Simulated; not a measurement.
## Run report: LaNiBN, single-point calculation

- system: LaNiBN (16 atoms in the cell)
- method: DFT PBEsol, scalar-relativistic, plane waves, PAW, no spin polarisation

The structure derives from an entry of the Crystallography Open Database. It belongs to a series of runs on one base structure; here: the perfect crystal in a cell of 16 atoms. Figures and captions count atoms from 1; the log counts them from 0 in places.

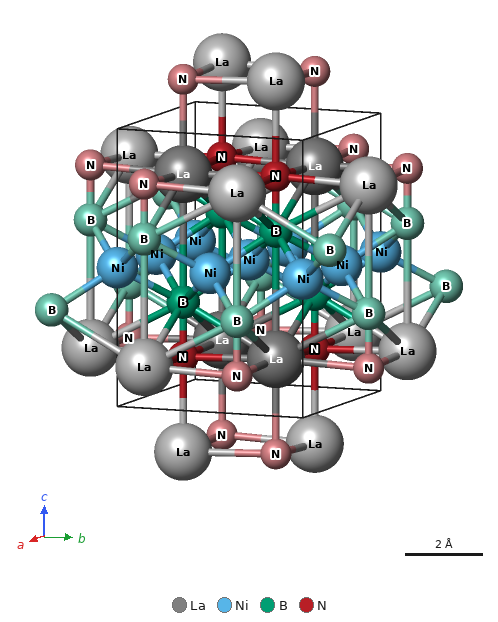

Fig. 1: The structure as given in the input (ball-and-stick view of the cell of the calculation, seen slightly off an axis; neighbours outside the cell are drawn fainter). An atom can appear more than once, as a periodic image.

### Input file
```yaml
crystal:
  lattice:
    - [3.7134605946, -3.7134605946, 0.0]
    - [3.7134605946, 3.7134605946, 0.0]
    - [0.0, 0.0, 7.3303563221]
  atoms:
    - { symbol: La, position: [0.25, 0.25, 0.176984452] }
    - { symbol: La, position: [0.75, 0.75, 0.176984452] }
    - { symbol: La, position: [0.25, 0.75, 0.823015548] }
    - { symbol: La, position: [0.75, 0.25, 0.823015548] }
    - { symbol: Ni, position: [0.0, 0.0, 0.5] }
    - { symbol: Ni, position: [0.5, 0.5, 0.5] }
    - { symbol: Ni, position: [0.0, 0.5, 0.5] }
    - { symbol: Ni, position: [0.5, 0.0, 0.5] }
    - { symbol: B, position: [0.75, 0.25, 0.3618928512] }
    - { symbol: B, position: [0.25, 0.75, 0.3618928512] }
    - { symbol: B, position: [0.25, 0.25, 0.6381071488] }
    - { symbol: B, position: [0.75, 0.75, 0.6381071488] }
    - { symbol: "N", position: [0.25, 0.75, 0.164469891] }
    - { symbol: "N", position: [0.75, 0.25, 0.164469891] }
    - { symbol: "N", position: [0.75, 0.75, 0.835530109] }
    - { symbol: "N", position: [0.25, 0.25, 0.835530109] }
basis:
  ecutwfc: 420
  xc_grid: 2
kpoints:
  mp_grid: { grid: [4, 4, 3], shift: [0.5, 0.5, 0.0] }
hamiltonian:
  xc: pbesol
scf:
  occupations: { method: gaussian, width: 0.05 }
output:
  forces: true
  stress: true
  eigenvalues: true
```

Run as:
```bash
dft run input.yaml --threads 8 --pin off --max-ram 14336MiB --backend cpu --events-out ev --progress --plain --runs-dir out
```

### What the program printed
```
Engine: dft, x86_64-unknown-linux-gnu
Pseudopotentials: kind: paw
Pseudopotential: La, paw, valence charge 11, recommended cutoff 420 eV (normal), La.paw
Pseudopotential: Ni, paw, valence charge 18, recommended cutoff 420 eV (normal), Ni.paw
Pseudopotential: B, paw, valence charge 3, recommended cutoff 420 eV (normal), B.paw
Pseudopotential: N, paw, valence charge 5, recommended cutoff 420 eV (normal), N.paw
Functional definition: PBEsol
  exchange = pbesol_x
  correlation = pbesol_c
Crystal: 16 atoms, lattice volume = 202.168 Å³
Basis set: ecut = 420 eV, 3945 PW (Γ), exchange–correlation on 72×72×100 points (8 copies of the dense FFT grid, shifted against one another)
Bands: 90, of which v1, the nominal top of the filled ones, is band 74 counted from 1 (73 counted from 0)
Symmetry: 32 space group operations
Space group: P4/nmm (ITA 129), of the structure as read, at distance tolerance 5.9e-5 Å
k-points: 6 of 48
Non-local potential: La, projectors of the file, l = 0: 3, l = 1: 2, l = 2: 2, l = 3: 3
Non-local potential: Ni, projectors of the file, l = 0: 3, l = 1: 2, l = 2: 3, l = 3: 1
Non-local potential: B, projectors of the file, l = 0: 2, l = 1: 2, l = 2: 1
Non-local potential: N, projectors of the file, l = 0: 2, l = 1: 2, l = 2: 1
PAW form: soft (Blöchl's): semilocal exchange-correlation on the pseudo side does not see the compensation charge
PAW frozen core: La, regenerated for the run's functional, and the local potential with it (the file was generated under x = pbe(κ = 0.804, μ = 0.2195149727645171), c = pbe(β = 0.06672455060314922))
PAW frozen core: Ni, regenerated for the run's functional, and the local potential with it (the file was generated under x = pbe(κ = 0.804, μ = 0.2195149727645171), c = pbe(β = 0.06672455060314922))
PAW frozen core: B, regenerated for the run's functional, and the local potential with it (the file was generated under x = pbe(κ = 0.804, μ = 0.2195149727645171), c = pbe(β = 0.06672455060314922))
PAW frozen core: N, regenerated for the run's functional, and the local potential with it (the file was generated under x = pbe(κ = 0.804, μ = 0.2195149727645171), c = pbe(β = 0.06672455060314922))
PAW one-centre angular grid: La, 590 points (default); XC on 64 Gauss nodes
PAW one-centre angular grid: Ni, 590 points (default); XC on 64 Gauss nodes
PAW one-centre angular grid: B, 110 points (default); XC on 64 Gauss nodes
PAW one-centre angular grid: N, 110 points (default); XC on 64 Gauss nodes
Initial density: superposition of atomic densities (neutral atoms: chi_scale 0, normalization atom), corrected by the library's trained network
Initial wavefunctions: pseudopotential atomic-orbital guess
Functional: x = pbesol(κ = 0.804, μ = 0.12345679012345678), c = pbesol(β = 0.046)
SCF iter   1: F=—  HF=-50006.043254 eV  |F-HF|=—  |Δ(HF+E_count)|=         —  Δρ=1.25e-2  dr2=4.02e-1  ethr=1.77e-3  ⟨swp⟩=6.8  Hψ=2252  notcnv=0  defer=1
preconditioner: auto → Kerker (q_TF=auto, 2.590 Å⁻¹)  [metal: Δε(μ)=0.016 eV  Ē_g=8.961 eV  σ=0.050 eV  W_gap=0.18  n_scr=58 (ndim 8)  ℏωp=27.1 eV  f_vac=0.000  D(μ)=7.77/eV (n_scr^D=58)]
SCF iter   2: F=—  HF=-50005.971827 eV  |F-HF|=—  |Δ(HF+E_count)|=   7.14e-2  Δρ=4.39e-3  dr2=8.75e-2  ethr=2.72e-4  ⟨swp⟩=3.2  Hψ=1149  notcnv=0  defer=53
SCF iter   3: F=—  HF=-50005.958648 eV  |F-HF|=—  |Δ(HF+E_count)|=   1.32e-2  Δρ=1.85e-3  dr2=2.64e-2  ethr=5.91e-5  ⟨swp⟩=2.0  Hψ=729  notcnv=0  defer=53
SCF iter   4: F=—  HF=-50005.955525 eV  |F-HF|=—  |Δ(HF+E_count)|=   3.12e-3  Δρ=7.84e-4  dr2=2.91e-3  ethr=1.78e-5  ⟨swp⟩=2.0  Hψ=742  notcnv=0  defer=53
SCF iter   5: F=—  HF=-50005.955097 eV  |F-HF|=—  |Δ(HF+E_count)|=   4.27e-4  Δρ=6.61e-4  dr2=1.47e-3  ethr=1.97e-6  ⟨swp⟩=2.0  Hψ=852  notcnv=0  defer=53
SCF iter   6: F=—  HF=-50005.954972 eV  |F-HF|=—  |Δ(HF+E_count)|=   1.26e-4  Δρ=8.58e-5  dr2=4.14e-5  ethr=9.93e-7  ⟨swp⟩=1.8  Hψ=622  notcnv=0  defer=53
SCF iter   7: F=—  HF=-50005.955115 eV  |F-HF|=—  |Δ(HF+E_count)|=   1.44e-4  Δρ=3.04e-5  dr2=2.51e-6  ethr=2.80e-8  ⟨swp⟩=2.3  Hψ=873  notcnv=0  defer=53
SCF iter   8: F=—  HF=-50005.955115 eV  |F-HF|=—  |Δ(HF+E_count)|=   3.92e-7  Δρ=7.54e-6  dr2=1.33e-7  ethr=1.70e-9  ⟨swp⟩=2.0  Hψ=878  notcnv=0  defer=53
SCF iter   9: F=-50005.955115 eV  HF=-50005.955115 eV  |F-HF|=2.10e-8  |Δ(HF+E_count)|=   1.67e-8  Δρ=2.99e-6  dr2=2.56e-8  ethr=6.76e-11  ⟨swp⟩=14.7  Hψ=2638  notcnv=0
SCF 1 converged in 9 iterations: F = -50005.955115 eV  dr2 = 2.56e-8
  greatest PAW one-centre occupation: 1.001 electrons in one spin orbital (limit 2), on the Ni atom at site 7 (counted from 0), in its partial waves of l = 1
SCF converged after 9 iterations
Free energy (F): -50005.955115 eV
Harris-Foulkes:  -50005.955115 eV  (|F-HF|=2.10e-8)
Internal energy: -50005.945028 eV  (E = F + TS)
E sigma→0 (E₀):  -50005.950071 eV
Entropy (-TS):   -0.010087 eV (-0.630 meV/atom)
Fermi energy:    14.921052 eV
--- Per-component energies (eV) ---
  E_band       = -1173.098541
  E_kinetic    = 2635.401250
  E_local      = -23532.141718  (includes V_loc(G=0)·N_el)
  E_nonlocal   = 3162.441971
  E_hartree    = 10250.685640
  E_xc         = -1268.049652
  E_vxc        = -1496.943877  (∫ρ·V_xc dr)
  E_paw        = -28487.506010  (= ΣΔE_a)
  E_vpaw       = -2443.255033  (= ΣTr[D̂ρ^β])
  E_aug_tail   = 0.002184  (compensation charges beyond the density's cutoff)
  E_ewald      = -12768.417126
  E_core_change = 1.638432  (= ΣΔE_core)
  E_smearing   = -0.010087  (= −TS)
  E_closure    = 0.000000  (closes the sum)
  Σ components = -50005.955115   (vs F -50005.955115, Δ=0.00e0)
--- Forces (eV/Å), atoms counted from 1 ---
  atom   1  La    -0.00000000     0.00000000    -0.13051750
  atom   2  La    -0.00000000     0.00000000    -0.13051750
  atom   3  La     0.00000000    -0.00000000     0.13051750
  atom   4  La     0.00000000    -0.00000000     0.13051750
  atom   5  Ni    -0.00000000     0.00000000    -0.00000000
  atom   6  Ni    -0.00000000     0.00000000    -0.00000000
  atom   7  Ni     0.00000000    -0.00000000     0.00000000
  atom   8  Ni     0.00000000    -0.00000000     0.00000000
  atom   9  B      0.00000000     0.00000000    -0.20477489
  atom  10  B      0.00000000     0.00000000    -0.20477489
  atom  11  B     -0.00000000    -0.00000000     0.20477489
  atom  12  B     -0.00000000    -0.00000000     0.20477489
  atom  13  N     -0.00000000     0.00000000     0.06088471
  atom  14  N     -0.00000000     0.00000000     0.06088471
  atom  15  N      0.00000000    -0.00000000    -0.06088471
  atom  16  N      0.00000000    -0.00000000    -0.06088471
  max |Σ_I F_I| component: 7.63e-17 eV/Å
--- Stress (GPa, compression-positive) ---
       -0.163983       0.000000      -0.000000
        0.000000      -0.163983       0.000000
       -0.000000       0.000000       0.407088
  P = ⅓ Tr σ = 0.0264 GPa (0.264 kbar)
--- Band table (eV; the first three rows and the last of 6) ---
  k-point 0: bands = ["-88.4092", "-88.4041", "-88.4041", "-88.3989", "-49.0360", "-49.0360", "-49.0296", "-49.0295", "-48.9737", "-48.9736", "-48.9683", "-48.9683", "-48.8576", "-48.8517", "-48.8517", "-48.8459", "-17.0997", "-16.9151", "-16.8446", "-16.8446", "-2.1339", "-2.1339", "-1.9097", "-1.8850", "-1.3686", "-1.3686", "-1.1574", "-0.9112", "-0.9112", "-0.7243", "-0.6145", "-0.3969", "0.1930", "0.1930", "0.3742", "0.6076", "6.4511", "8.0609", "8.1829", "8.1829", "9.4743", "9.4743", "9.7272", "9.8918", "10.5013", "10.5995", "10.5995", "10.6495", "10.9631", "11.0972", "11.0972", "11.0996", "11.5036", "12.1258", "12.1258", "12.2871", "12.4373", "12.4373", "12.4668", "12.5146", "12.5980", "12.5980", "12.7902", "12.9085", "12.9085", "13.0775", "13.1617", "13.1617", "13.2055", "13.3875", "13.4889", "13.6275", "14.5724", "14.5724", "14.5779", "14.7980", "15.2464", "15.2712", "15.2712", "15.7024", "17.1774", "17.1774", "17.3446", "17.6323", "17.6929", "17.6929", "17.7113", "17.7289", "17.7540", "17.8060"]
  k-point 1: bands = ["-88.4092", "-88.4041", "-88.4041", "-88.3989", "-49.0360", "-49.0360", "-49.0296", "-49.0295", "-48.9737", "-48.9736", "-48.9683", "-48.9683", "-48.8576", "-48.8517", "-48.8517", "-48.8459", "-17.0974", "-16.9176", "-16.8446", "-16.8446", "-2.1375", "-2.1375", "-1.9857", "-1.8652", "-1.3696", "-1.3696", "-1.0558", "-0.9116", "-0.9116", "-0.7252", "-0.6527", "-0.3959", "0.2074", "0.2074", "0.4065", "0.6232", "5.9452", "7.9267", "7.9267", "8.3558", "9.5860", "9.5860", "9.7329", "10.3981", "10.6067", "10.7446", "10.8973", "10.9247", "10.9247", "10.9551", "11.2745", "11.2745", "11.5072", "12.0792", "12.0792", "12.1514", "12.3336", "12.3336", "12.4027", "12.5332", "12.7221", "12.7221", "12.8848", "13.0263", "13.0263", "13.0688", "13.1502", "13.1502", "13.1560", "13.3916", "13.6336", "13.9477", "13.9477", "14.0752", "14.3336", "14.9152", "14.9243", "15.0833", "15.0833", "15.7986", "16.8060", "17.3764", "17.4525", "17.4525", "17.6315", "17.6738", "17.6818", "17.6818", "17.7671", "17.8184"]
  k-point 2: bands = ["-88.4077", "-88.4056", "-88.4026", "-88.4004", "-49.0341", "-49.0314", "-49.0178", "-49.0116", "-48.9920", "-48.9863", "-48.9721", "-48.9699", "-48.8559", "-48.8534", "-48.8500", "-48.8476", "-17.0243", "-16.9186", "-16.8918", "-16.8626", "-2.5454", "-2.5325", "-2.4676", "-2.3504", "-1.2608", "-1.2337", "-0.9936", "-0.9354", "-0.8726", "-0.6124", "-0.5565", "-0.4892", "0.8526", "1.0165", "1.1166", "1.1716", "6.8617", "7.5171", "8.0102", "8.0694", "9.2436", "9.3254", "9.8141", "10.0082", "10.0641", "10.0890", "10.1724", "10.2473", "10.4167", "10.6208", "10.6592", "10.8836", "11.6741", "11.7022", "12.0699", "12.2003", "12.4305", "12.4360", "12.4947", "12.5003", "12.6046", "12.6245", "12.6912", "12.7127", "12.8062", "12.8090", "12.8974", "13.1379", "13.1821", "13.2058", "13.2673", "13.5461", "14.7023", "14.8536", "15.4278", "15.7989", "15.8072", "15.9569", "16.0921", "16.0936", "16.9510", "17.0282", "17.4338", "17.4705", "17.5106", "17.6122", "17.6820", "17.7404", "17.7670", "17.7689"]
  k-point 5: bands = ["-88.4062", "-88.4041", "-88.4041", "-88.4019", "-49.0160", "-49.0160", "-49.0138", "-49.0131", "-48.9907", "-48.9900", "-48.9880", "-48.9880", "-48.8541", "-48.8517", "-48.8517", "-48.8493", "-16.9738", "-16.9077", "-16.9077", "-16.8976", "-2.9648", "-2.9648", "-2.9644", "-2.8569", "-1.0125", "-0.8158", "-0.8158", "-0.6594", "-0.5465", "-0.5465", "-0.4775", "-0.3335", "1.4440", "1.4440", "1.5157", "1.5571", "6.5901", "7.2055", "7.2055", "7.6551", "9.4459", "9.5784", "9.5784", "9.6562", "9.9264", "10.0323", "10.0776", "10.0776", "10.1681", "10.4653", "10.4653", "10.5920", "11.9646", "11.9646", "11.9670", "12.0075", "12.2203", "12.3019", "12.3019", "12.5026", "12.5253", "12.5253", "12.5758", "12.6208", "12.7647", "12.7647", "12.7763", "12.8319", "12.9246", "13.0033", "13.0033", "13.1140", "15.3601", "15.3601", "15.6910", "15.8603", "16.3367", "16.4791", "16.4791", "16.6802", "17.2157", "17.3579", "17.4692", "17.4692", "17.4813", "17.6037", "17.6037", "17.7389", "17.8365", "17.8805"]
```

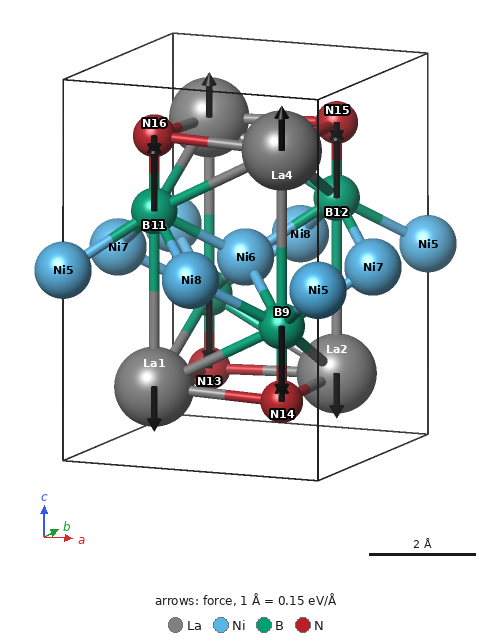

Fig. 2: Forces on the atoms as black arrows (ball-and-stick view of the cell of the calculation, seen slightly off an axis; atoms are numbered from 1 in the order of the input). The largest act on all 4 B atoms (0.20 eV/Å); all 4 La atoms (0.13 eV/Å). The geometry is not a stationary point of this energy.

### Key numbers

- outcome: converged
- space group (tolerance 0.01 Å): P4/nmm (129)
- electrons treated: 148
- free energy: −50005.9551 eV
- Fermi energy: 14.921 eV
- gap on the k-point mesh: none (metallic)
- pressure: 0.03 GPa
- largest force (length of the vector): 0.205 eV/Å
- hardware: 8 threads of Intel Xeon (Granite Rapids), 64 GiB of memory available, shared host
- wall time: 0.92 s (CPU time 5.4 s)
- peak memory: 0.91 GiB

### Notes

The run has no spin polarisation, so a magnetic state may lie lower.
